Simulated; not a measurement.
**Single-point calculation of Mn3CuN**

System: Mn3CuN (5 atoms in the cell).
Method: DFT PBE, scalar-relativistic, plane waves, PAW, spin-polarised.

The structure derives from a Materials Project entry. Figures and captions count atoms from 1; the log counts them from 0 in places.

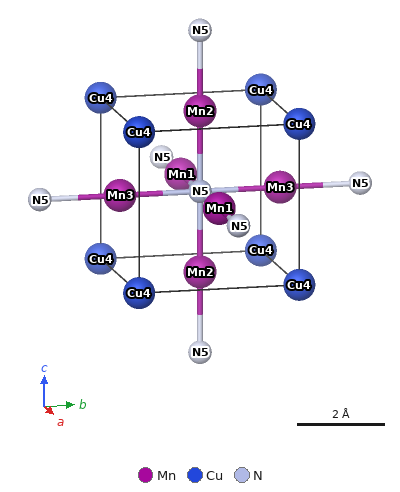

**Figure 1.** The structure (ball-and-stick view of the cell of the calculation, seen slightly off an axis; neighbours outside the cell are drawn fainter; atoms are numbered from 1 in the order of the input).

## Summary

```tsv
quantity	value
outcome	converged
space group (tolerance 0.01 Å)	Pm-3m (221)
electrons treated	69
free energy	−18706.1693 eV
Fermi energy	16.517 eV
gap on the k-point mesh	none (metallic)
net moment of the cell	7.27 μB
integrated absolute moment	7.93 μB
pressure	−1.79 GPa
largest force (length of the vector)	under 0.001 eV/Å
hardware	2 threads of Arm Neoverse N1, 98 GiB of memory available, shared host
wall time	62 s (CPU time 2 min)
peak memory	0.5 GiB
```

## The input
```yaml
crystal:
  lattice:
    - [3.828847, 0.0, 0.0]
    - [0.0, 3.828847, 0.0]
    - [0.0, 0.0, 3.828847]
  atoms:
    - { symbol: Mn, position: [0.0, 0.5, 0.5], spin: 4.0 }
    - { symbol: Mn, position: [0.5, 0.5, 0.0], spin: 4.0 }
    - { symbol: Mn, position: [0.5, 0.0, 0.5], spin: 4.0 }
    - { symbol: Cu, position: [0.0, 0.0, 0.0] }
    - { symbol: "N", position: [0.5, 0.5, 0.5] }
magnetization:
  spin_polarized: true
basis:
  ecutwfc: 420
  fft_grid_basis: typed
kpoints:
  mp_grid: { grid: [8, 8, 8] }
hamiltonian:
  xc: pbe
  pseudopotentials: { kind: paw }
scf:
  occupations: { method: gaussian, width: 0.05 }
output:
  forces: true
  stress: true
  eigenvalues: true
  bader: true
  write_density: true
  volumetric_format: npy
  populations: true
  elf: true
```

Run as:
```bash
dft run input.yaml --threads 2 --pin off --max-ram 4096MiB --backend cpu --events-out ev --progress --plain --runs-dir out
```

## The program's output
```
Engine: dft, aarch64-unknown-linux-gnu
Pseudopotentials: kind: paw
Pseudopotential: Mn, paw, valence charge 15, recommended cutoff 420 eV (normal), Mn.paw
Pseudopotential: Cu, paw, valence charge 19, recommended cutoff 420 eV (normal), Cu.paw
Pseudopotential: N, paw, valence charge 5, recommended cutoff 420 eV (normal), N.paw
Functional definition: PBE
  parameter kappa = 0.804
  parameter beta = 0.06672455060314922
  exchange = pbe_x(kappa = kappa, mu = beta*pi^2/3)
  correlation = pbe_c(beta = beta)
Crystal: 5 atoms, lattice volume = 56.131 Å³
Basis set: ecut = 420 eV, 1045 PW (Γ), exchange–correlation on 54×54×54 points (8 copies of the dense FFT grid, shifted against one another)
Bands: 49, of which v1, the nominal top of the filled ones, is band 35 counted from 1 (34 counted from 0)
Symmetry: 48 space group operations
Space group: Pm-3m (ITA 221), of the structure as read, at distance tolerance 3.8e-5 Å
Magnetic group: BNS 221.92 (UNI 1594), of the structure as read, at distance tolerance 3.8e-5 Å
k-points: 35 of 512
Non-local potential: Mn, projectors of the file, l = 0: 3, l = 1: 2, l = 2: 3, l = 3: 1
Non-local potential: Cu, projectors of the file, l = 0: 3, l = 1: 2, l = 2: 3, l = 3: 1
Non-local potential: N, projectors of the file, l = 0: 2, l = 1: 2, l = 2: 1
PAW form: soft (Blöchl's): semilocal exchange-correlation on the pseudo side does not see the compensation charge
PAW one-centre angular grid: Mn, 590 points (default); XC on 64 Gauss nodes
PAW one-centre angular grid: Cu, 590 points (default); XC on 64 Gauss nodes
PAW one-centre angular grid: N, 110 points (default); XC on 64 Gauss nodes
Initial density: superposition of atomic densities (chi_scale 0.1, normalization cell, long waves kept (reshape's long-wave potential 0.01 eV rms))
Starting moments: Σ|m| = 12 μB on 3 of 5 sites
Initial wavefunctions: pseudopotential atomic-orbital guess
Functional: x = pbe(κ = 0.804, μ = 0.2195149727645171), c = pbe(β = 0.06672455060314922)
SCF iter   1: F=—  HF=-18704.786118 eV  |F-HF|=—  |Δ(HF+E_count)|=         —  Δρ=9.78e-2 (↑8.79e-2 ↓9.78e-2)  dr2=4.33e0  dr2_m=3.03e0  M=8.673 μB ∫|m|=9.061 μB  β_m=0.30  ethr=3.10e-3  ⟨swp⟩=5.5  Hψ=11002  notcnv=0  defer=16
Mixer restart at iter 1: flushing history
preconditioner: auto → Kerker (q_TF=auto, 2.824 Å⁻¹)  [metal: Δε(μ)=0.005 eV  Ē_g=9.028 eV  σ=0.050 eV  W_gap=0.05  n_scr=18 (ndim 8)  ℏωp=30.1 eV  f_vac=0.000  D(μ)=7.69/eV (n_scr^D=122)]
spin=Collinear: Kerker preconditioning applied to the charge; magnetization (m = ρ↑ − ρ↓) channel mixes plain (no charge-response kernel on spin).
SCF iter   2: F=—  HF=-18704.747835 eV  |F-HF|=—  |Δ(HF+E_count)|=   3.83e-2  Δρ=6.04e-2 (↑6.04e-2 ↓5.56e-2)  dr2=1.56e-1  dr2_m=1.62e0  M=8.327 μB ∫|m|=8.829 μB  β_m=0.41  ethr=3.10e-3  ⟨swp⟩=2.4  Hψ=5579  notcnv=0  defer=297
SCF iter   3: F=—  HF=-18705.252741 eV  |F-HF|=—  |Δ(HF+E_count)|=   5.05e-1  Δρ=5.87e-2 (↑2.14e-2 ↓5.87e-2)  dr2=2.38e0  dr2_m=3.48e-1  M=8.833 μB ∫|m|=9.344 μB  β_m=0.41  ethr=2.27e-4  ⟨swp⟩=3.0  Hψ=7650  notcnv=0  defer=311
SCF iter   4: F=—  HF=-18706.009994 eV  |F-HF|=—  |Δ(HF+E_count)|=   7.57e-1  Δρ=2.43e-2 (↑1.49e-2 ↓2.43e-2)  dr2=1.89e-1  dr2_m=1.79e-1  M=8.119 μB ∫|m|=8.729 μB  β_m=0.55  ethr=2.27e-4  ⟨swp⟩=3.0  Hψ=7239  notcnv=0  defer=311
SCF iter   5: F=—  HF=-18706.113888 eV  |F-HF|=—  |Δ(HF+E_count)|=         —  Δρ=8.72e-3 (↑8.72e-3 ↓8.23e-3)  dr2=5.89e-2  dr2_m=2.06e-2  M=7.707 μB ∫|m|=8.367 μB  β_m=0.55  ethr=2.27e-4  ⟨swp⟩=3.0  Hψ=6385  notcnv=0  defer=304
Mixer restart at iter 5: flushing history
SCF iter   6: F=—  HF=-18706.134445 eV  |F-HF|=—  |Δ(HF+E_count)|=   2.06e-2  Δρ=9.14e-3 (↑9.14e-3 ↓8.53e-3)  dr2=1.71e-2  dr2_m=3.21e-2  M=7.524 μB ∫|m|=8.192 μB  β_m=0.77  ethr=8.54e-5  ⟨swp⟩=2.0  Hψ=5119  notcnv=0  defer=304
SCF iter   7: F=—  HF=-18706.163040 eV  |F-HF|=—  |Δ(HF+E_count)|=   2.86e-2  Δρ=7.14e-3 (↑7.14e-3 ↓6.39e-3)  dr2=1.07e-2  dr2_m=1.95e-2  M=7.372 μB ∫|m|=8.044 μB  β_m=0.88  ethr=2.48e-5  ⟨swp⟩=2.5  Hψ=5822  notcnv=0  defer=304
SCF iter   8: F=—  HF=-18706.169958 eV  |F-HF|=—  |Δ(HF+E_count)|=   6.92e-3  Δρ=2.88e-3 (↑1.38e-3 ↓2.88e-3)  dr2=4.84e-3  dr2_m=5.59e-4  M=7.287 μB ∫|m|=7.951 μB  β_m=0.72  ethr=1.55e-5  ⟨swp⟩=2.3  Hψ=6229  notcnv=0  defer=304
SCF iter   9: F=—  HF=-18706.169595 eV  |F-HF|=—  |Δ(HF+E_count)|=   3.63e-4  Δρ=1.02e-3 (↑1.02e-3 ↓1.00e-3)  dr2=5.63e-4  dr2_m=3.73e-4  M=7.274 μB ∫|m|=7.939 μB  β_m=0.79  ethr=7.02e-6  ⟨swp⟩=2.0  Hψ=6871  notcnv=0  defer=312
SCF iter  10: F=—  HF=-18706.169569 eV  |F-HF|=—  |Δ(HF+E_count)|=   2.57e-5  Δρ=1.23e-3 (↑5.74e-4 ↓1.23e-3)  dr2=1.22e-3  dr2_m=6.19e-5  M=7.273 μB ∫|m|=7.935 μB  β_m=0.90  ethr=8.16e-7  ⟨swp⟩=2.0  Hψ=5799  notcnv=0  defer=304
SCF iter  11: F=—  HF=-18706.169525 eV  |F-HF|=—  |Δ(HF+E_count)|=   4.42e-5  Δρ=5.71e-4 (↑3.13e-4 ↓5.71e-4)  dr2=2.86e-4  dr2_m=1.30e-5  M=7.272 μB ∫|m|=7.933 μB  β_m=0.65  ethr=8.16e-7  ⟨swp⟩=2.0  Hψ=3744  notcnv=0  defer=307
SCF iter  12: F=—  HF=-18706.169484 eV  |F-HF|=—  |Δ(HF+E_count)|=   4.14e-5  Δρ=9.15e-5 (↑8.18e-5 ↓9.15e-5)  dr2=7.67e-6  dr2_m=1.41e-6  M=7.270 μB ∫|m|=7.931 μB  β_m=0.83  ethr=4.14e-7  ⟨swp⟩=2.0  Hψ=3983  notcnv=0  defer=312
SCF iter  13: F=—  HF=-18706.169283 eV  |F-HF|=—  |Δ(HF+E_count)|=   2.00e-4  Δρ=6.51e-5 (↑6.51e-5 ↓2.86e-5)  dr2=1.00e-6  dr2_m=8.60e-7  M=7.270 μB ∫|m|=7.931 μB  β_m=0.80  ethr=1.11e-8  ⟨swp⟩=2.0  Hψ=5053  notcnv=0  defer=312
SCF iter  14: F=—  HF=-18706.169283 eV  |F-HF|=—  |Δ(HF+E_count)|=   2.33e-7  Δρ=2.47e-5 (↑2.32e-5 ↓2.47e-5)  dr2=1.83e-7  dr2_m=2.42e-7  M=7.270 μB ∫|m|=7.932 μB  β_m=0.81  ethr=1.45e-9  ⟨swp⟩=2.0  Hψ=5355  notcnv=0  defer=312
SCF iter  15: F=—  HF=-18706.169283 eV  |F-HF|=—  |Δ(HF+E_count)|=   5.38e-9  Δρ=5.49e-6 (↑3.87e-6 ↓5.49e-6)  dr2=1.95e-8  dr2_m=6.20e-9  M=7.270 μB ∫|m|=7.931 μB  β_m=0.91  ethr=2.65e-10  ⟨swp⟩=2.2  Hψ=4701  notcnv=0  defer=312
SCF iter  16: F=-18706.169283 eV  HF=-18706.169283 eV  |F-HF|=4.84e-10  |Δ(HF+E_count)|=  5.49e-10  Δρ=6.12e-7 (↑6.12e-7 ↓5.71e-7)  dr2=8.67e-10  dr2_m=1.67e-11  M=7.270 μB ∫|m|=7.931 μB  ethr=2.82e-11  ⟨swp⟩=7.6  Hψ=13382  notcnv=0
SCF 1 converged in 16 iterations: F = -18706.169283 eV  dr2 = 8.67e-10
  greatest PAW one-centre occupation: 1.001 electrons in one spin orbital (limit 2), on the Mn atom at site 0 (counted from 0), in its partial waves of l = 1
```

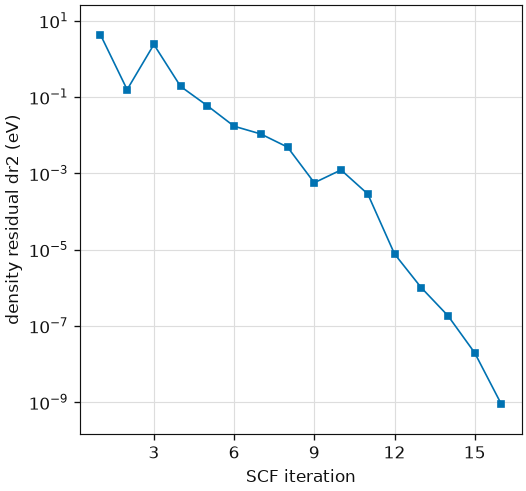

**Figure 2.** Convergence of the self-consistent field: density residual dr2 against the SCF iteration. The residual falls unevenly and jumps up by a factor of two or more 2 times on the way down.

```
SCF converged after 16 iterations
Magnetization: 7.2702 μB (38.1351 up, 30.8649 down)
Absolute magnetization: 7.9343 μB (∫|ρ↑−ρ↓|, with the PAW one-centre terms)
Spin contamination: 0.1411 ħ² per cell (⟨S²⟩ above its minimum at these occupations)
Per-site moments (μB) at R_I (Å): [(2.1125307805074303, 0.78969969375), (2.1125307805074285, 0.78969969375), (2.112530780507427, 0.78969969375), (0.14997343495678925, 1.11680401710313), (-0.1208272943250789, 0.78969969375)]
Free energy (F): -18706.169283 eV
Harris-Foulkes:  -18706.169283 eV  (|F-HF|=4.84e-10)
Internal energy: -18706.165000 eV  (E = F + TS)
E sigma→0 (E₀):  -18706.167142 eV
Entropy (-TS):   -0.004283 eV (-0.857 meV/atom)
Fermi energy:    16.516685 eV
--- Per-component energies (eV) ---
  E_band       = -983.791425
  E_kinetic    = 1347.934001
  E_local      = -9809.730643  (includes V_loc(G=0)·N_el)
  E_nonlocal   = 1161.478997
  E_hartree    = 4156.141931
  E_xc         = -491.245656
  E_vxc        = -629.416389  (∫ρ·V_xc dr)
  E_paw        = -5690.431319  (= ΣΔE_a)
  E_vpaw       = -1366.341953  (= ΣTr[D̂ρ^β])
  E_aug_tail   = 0.000382  (compensation charges beyond the density's cutoff)
  E_ewald      = -9380.312692
  E_smearing   = -0.004283  (= −TS)
  E_closure    = -0.000000  (closes the sum)
  Σ components = -18706.169283   (vs F -18706.169283, Δ=0.00e0)
--- Forces (eV/Å), atoms counted from 1 ---
  atom   1  Mn     0.00000000     0.00000000    -0.00000000
  atom   2  Mn     0.00000000    -0.00000000     0.00000000
  atom   3  Mn     0.00000000    -0.00000000    -0.00000000
  atom   4  Cu    -0.00000000     0.00000000     0.00000000
  atom   5  N      0.00000000     0.00000000    -0.00000000
  max |Σ_I F_I| component: 2.09e-28 eV/Å
--- Stress (GPa, compression-positive) ---
       -1.791176       0.000000       0.000000
        0.000000      -1.791176       0.000000
        0.000000       0.000000      -1.791176
  P = ⅓ Tr σ = -1.7912 GPa (-17.912 kbar)
--- Band table (eV; the first three rows and the last of 70) ---
  k-point 0 ↑: bands = ["-96.1842", "-64.0074", "-63.9529", "-63.9529", "-53.5414", "-53.5414", "-53.5414", "-32.9331", "-32.9331", "-32.9331", "-32.6447", "-32.6447", "-32.6447", "-32.6296", "-32.6296", "-32.6296", "-1.0703", "9.4575", "11.5553", "11.5553", "11.5553", "12.1569", "12.1569", "12.3050", "12.3050", "12.3050", "13.8713", "13.8713", "13.8713", "14.8349", "14.8349", "15.4179", "15.4179", "15.7196", "15.7196", "15.7196", "16.3447", "16.4082", "16.4082", "16.4082", "19.0603", "20.7108", "20.7108", "20.7108", "24.0369", "24.0369", "28.2175", "28.8720", "28.8720"]
  k-point 1 ↑: bands = ["-96.1843", "-64.0056", "-63.9548", "-63.9529", "-53.5414", "-53.5414", "-53.5414", "-32.9299", "-32.9299", "-32.9277", "-32.6461", "-32.6461", "-32.6451", "-32.6362", "-32.6314", "-32.6314", "-0.9930", "9.5368", "11.0945", "11.3344", "11.3344", "12.2308", "12.2430", "12.3615", "12.5314", "12.5314", "13.8110", "13.9243", "13.9243", "14.8024", "14.8612", "15.3994", "15.5163", "15.5996", "15.5996", "15.7104", "16.2695", "16.3969", "16.3969", "16.4084", "19.1511", "20.1637", "20.9669", "20.9669", "24.0782", "24.7867", "28.2456", "28.3929", "28.3929"]
  k-point 2 ↑: bands = ["-96.1843", "-64.0005", "-63.9599", "-63.9529", "-53.5415", "-53.5414", "-53.5414", "-32.9219", "-32.9219", "-32.9136", "-32.6535", "-32.6511", "-32.6511", "-32.6459", "-32.6344", "-32.6344", "-0.7960", "9.4356", "10.6314", "11.0029", "11.0029", "12.3328", "12.4680", "12.5239", "12.8996", "12.8996", "13.6382", "14.0085", "14.0085", "14.6154", "14.9385", "15.3502", "15.3593", "15.3593", "15.3806", "15.6892", "16.0605", "16.3734", "16.3734", "16.4088", "19.3870", "19.5444", "21.6175", "21.6175", "24.2158", "26.0764", "27.0502", "27.3601", "27.3601"]
  k-point 34 ↓: bands = ["-95.8496", "-61.3036", "-61.3036", "-61.3036", "-53.2198", "-53.2198", "-53.2198", "-30.8724", "-30.4882", "-30.4882", "-29.9878", "-29.9878", "-29.9878", "-29.7879", "-29.7879", "-29.7879", "0.6467", "8.6204", "8.6204", "8.6204", "12.7581", "13.4546", "13.4546", "13.4546", "14.0223", "14.0223", "15.9020", "15.9020", "15.9020", "16.4990", "16.4990", "16.4990", "16.7850", "16.7850", "16.7850", "18.3644", "18.3644", "18.7663", "18.7663", "18.7663", "20.5045", "20.5045", "20.5045", "21.9936", "26.5653", "26.5653", "26.5653", "26.7793", "33.3450"]
--- Löwdin populations: 5 sites ---
  site symbol       q [e]    m [muB]
     0     Mn     14.5999     2.4893
     1     Mn     14.5999     2.4893
     2     Mn     14.5999     2.4893
     3     Cu     18.7256     0.1276
     4      N      5.7110    -0.1671
  spilling = 0.011066 (of n_electrons = 69.000000)
--- Bader charges: 5 sites ---
  site symbol  charge [e]  shift [e]    m [muB]
     0     Mn      0.6471     0.0034     2.4266
     1     Mn      0.6471     0.0034     2.4266
     2     Mn      0.6471     0.0034     2.4266
     3     Cu     -0.3997     0.0000     0.0688
     4      N     -1.5416     0.0102    -0.0784
  estimated error of the sums over rays = 3.4e-4 e
```

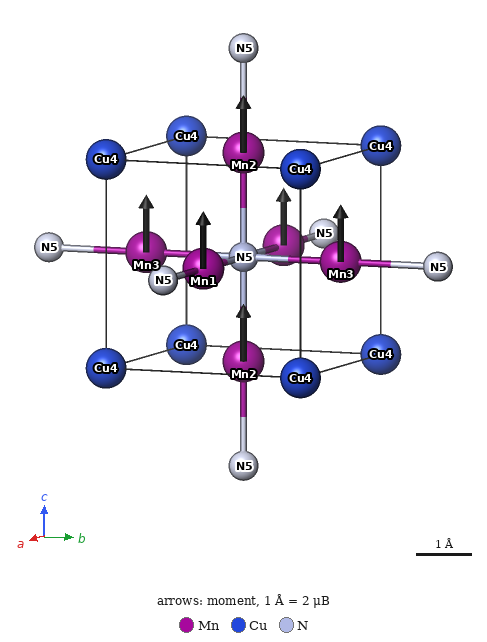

**Figure 3.** Magnetic moments of the sites as black arrows (ball-and-stick view of the cell of the calculation, seen slightly off an axis; neighbours outside the cell are drawn fainter; atoms are numbered from 1 in the order of the input); small moments hardly show. The run is collinear, so the axis drawn is arbitrary. Site moments: all 3 Mn atoms (2.11 μB); Cu4 (0.15 μB); N5 (−0.12 μB). They are counted near the atoms and needn't add up to the moment of the cell.

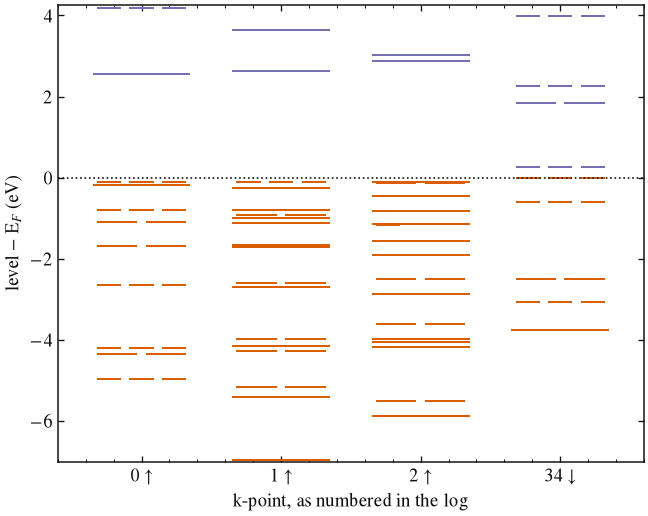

**Figure 4.** Kohn–Sham levels near the Fermi level (dotted) at the few k-points that the log prints; levels within 0.02 eV of each other stand side by side. The system is metallic on the full mesh.
